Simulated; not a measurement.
C₈H₁₈F₂N₂W: single-point calculation

- system: C₈H₁₈F₂N₂W (W(NtBu)2F2)
- method: RKS PBE0-D4/def2-TZVP

The geometry comes from this level: PBE-D4/def2-SVP.

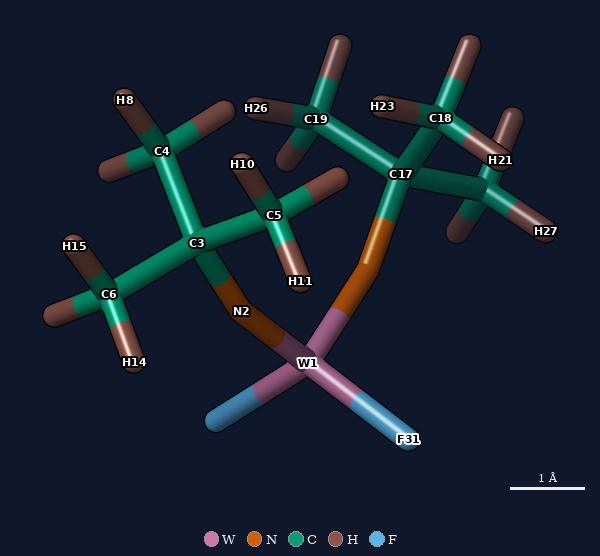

Figure 1. The structure (stick view, seen at a tilt; atoms are numbered from 1 in the order of the input). Sticks mark near contacts. Bond lengths as drawn: C–C 1.54 Å, C–H 1.11 Å, C–N 1.45 Å, F–W 1.90 Å and N–W 1.76 Å.

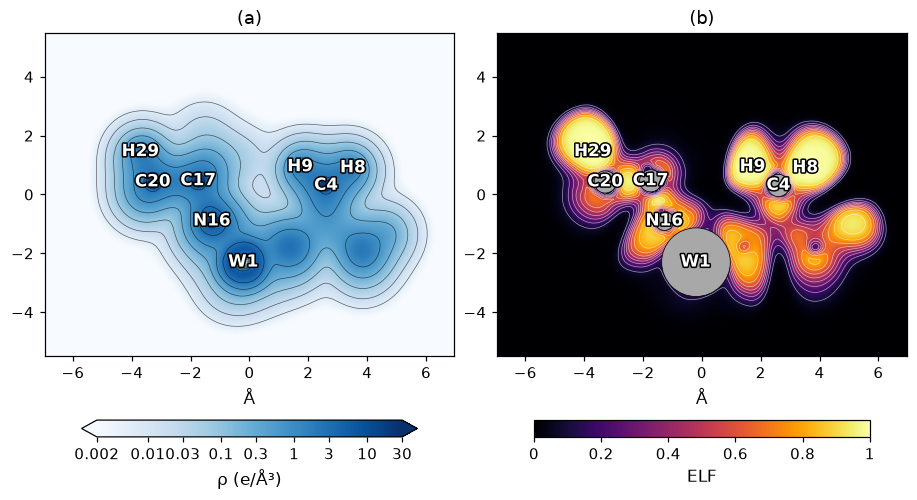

Figure 2. (a) total electron density; (b) electron localisation function on the plane of atoms C17, C20 and H29. Grey discs, where drawn, cover atomic cores. Atoms in the plane: W, C, H and N. C–N (1.45 Å): ρ at the midpoint is about 1.9 e/Å³; the ELF peaks at about 0.95 between the atoms, which marks a covalent bond. C–C (1.54 Å): ρ is about 1.6 e/Å³ halfway; the ELF peaks at about 0.95 between the atoms, which marks a shared electron pair.

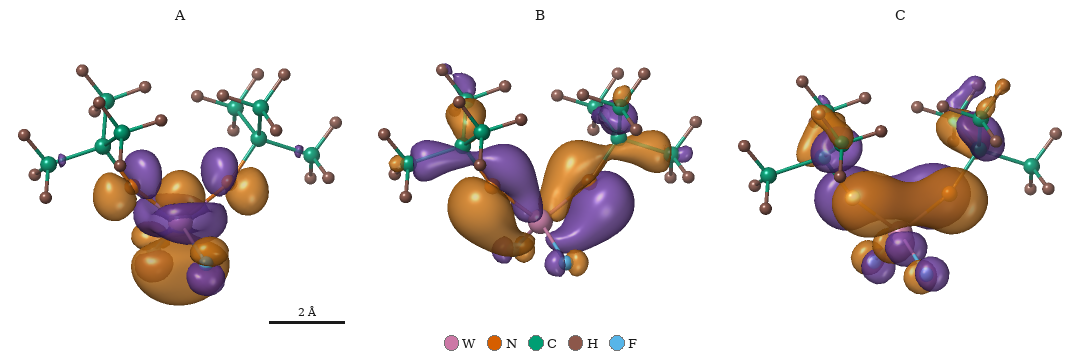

Figure 3. Three frontier orbitals at ±0.1 Å⁻³ᐟ² (orange and purple are the two phases). C is the HOMO−1 (−7.61 eV). It lies mainly on N16 (25 %), N2 (25 %) and W1 (20 %). B is the HOMO (−7.13 eV). By Hirshfeld shares it lies mainly on N16 (30 %), N2 (30 %) and W1 (15 %). A is the LUMO (−1.26 eV). It lies mainly on W1 (65 %) and N2 (10 %). The HOMO–LUMO gap is 5.87 eV between the orbital energies.

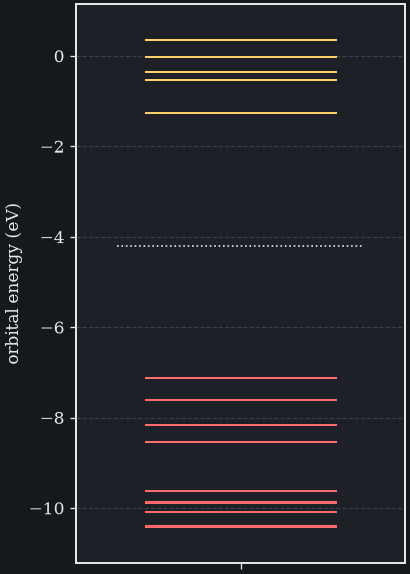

Figure 4. Orbital energies near the frontier; the dotted line parts filled from empty levels, and levels within 0.02 eV of each other stand side by side. Highest filled −7.13 eV, lowest empty −1.26 eV, 5.87 eV apart.

These pictures come from the run below.

**Input**
```yaml
crystal:
  periodic: [false, false, false]
  atoms:
    - {symbol: W, position_ang: [-1.765330, 0.090266, -1.265296]}
    - {symbol: N, position_ang: [-1.759422, 0.054699, 0.496167]}
    - {symbol: C, position_ang: [-1.347810, 0.006075, 1.881600]}
    - {symbol: C, position_ang: [-0.112305, 0.902344, 2.095868]}
    - {symbol: C, position_ang: [-1.024080, -1.455834, 2.251460]}
    - {symbol: C, position_ang: [-2.525365, 0.524629, 2.734654]}
    - {symbol: H, position_ang: [-0.324782, 1.942545, 1.778257]}
    - {symbol: H, position_ang: [0.179269, 0.914945, 3.165704]}
    - {symbol: H, position_ang: [0.749707, 0.529315, 1.508897]}
    - {symbol: H, position_ang: [-0.734180, -1.533120, 3.319022]}
    - {symbol: H, position_ang: [-1.905969, -2.104180, 2.080227]}
    - {symbol: H, position_ang: [-0.188502, -1.839877, 1.633065]}
    - {symbol: H, position_ang: [-2.772888, 1.569796, 2.462293]}
    - {symbol: H, position_ang: [-3.426203, -0.098431, 2.568616]}
    - {symbol: H, position_ang: [-2.267868, 0.493075, 3.812854]}
    - {symbol: N, position_ang: [-0.109588, 0.056027, -1.871201]}
    - {symbol: C, position_ang: [1.336601, -0.001009, -1.899456]}
    - {symbol: C, position_ang: [1.827412, -1.133838, -0.976129]}
    - {symbol: C, position_ang: [1.901775, 1.358576, -1.440758]}
    - {symbol: C, position_ang: [1.761114, -0.286797, -3.355868]}
    - {symbol: H, position_ang: [1.390325, -2.104391, -1.285011]}
    - {symbol: H, position_ang: [2.932528, -1.219309, -1.015200]}
    - {symbol: H, position_ang: [1.532114, -0.940660, 0.074155]}
    - {symbol: H, position_ang: [3.010149, 1.354792, -1.482609]}
    - {symbol: H, position_ang: [1.529986, 2.173494, -2.092809]}
    - {symbol: H, position_ang: [1.591259, 1.580573, -0.400937]}
    - {symbol: H, position_ang: [1.343425, -1.254112, -3.699673]}
    - {symbol: H, position_ang: [1.389337, 0.509591, -4.030274]}
    - {symbol: H, position_ang: [2.866524, -0.331093, -3.437734]}
    - {symbol: F, position_ang: [-2.495155, 1.769567, -1.773054]}
    - {symbol: F, position_ang: [-2.582079, -1.527647, -1.836848]}
basis:
  gaussian: {orbitals: def2-TZVP, initial_orbitals: start.molden}
hamiltonian: {xc: pbe0, dispersion: d4}
scf: {omitted_lower_state_checks: [starts]}
output: {orbitals: {seedname: orbitals}}
```

Launch command:
```bash
dft run in.yaml --threads 4 --pin off --events-out ev --progress --plain --max-ram 6963MiB
```

**Output**
```
Functional definition: PBE0
  name "PBE0"
  cite "Adamo & Barone, J. Chem. Phys. 110, 6158 (1999) doi:10.1063/1.478522"
  cite "Perdew, Burke & Ernzerhof, Phys. Rev. Lett. 77, 3865 (1996) doi:10.1103/PhysRevLett.77.3865"
  parent pbe
  parameter a = 0.25
  parameter kappa = 0.804
  parameter beta = 0.06672455060314922
  exchange = (1 - a)*pbe_x(kappa = kappa, mu = beta*pi^2/3) + a*exact_x
  correlation = pbe_c(beta = beta)
these checks for a lower state are left out or cut short: starts
3254 factors; their error is unknown
mean field evaluation 1: about -18813.2540 eV, gradient 2.4e2 eV
mean field evaluation 2: about -18821.6967 eV, gradient 8.3e0 eV
mean field evaluation 4: about -18821.8841 eV, gradient 8.4e-1 eV
mean field evaluation 8: about -18821.8854 eV, gradient 1.6e-5 eV
mean field -18821.88540988 eV, -691.6915308808 hartree, gradient 1.6e-5 eV, S^2 0.000000; 0 other end points of the search recorded, 0 dependent functions left out
reference -18821.88546047 eV, -691.6915327400 hartree; 56, 56 occupied and 464, 464 virtual orbitals, 3254 factors
Total energy: -18822.70817795 eV, -691.7217670499 hartree
Checks for a lower state left out: starts
```

**Key numbers**

```csv
quantity,value
outcome,converged
total energy,−18822.7082 eV
mean-field energy,−18821.8855 eV
dispersion energy,−0.8227 eV
SCF solution under orbital rotations,stable
HOMO,−7.13 eV
LUMO,−1.26 eV
hardware,"4 threads of Arm Neoverse V1, 23 GiB of memory available, shared host"
wall time,46 s (CPU time 2.9 min)
peak memory,3.2 GiB
```
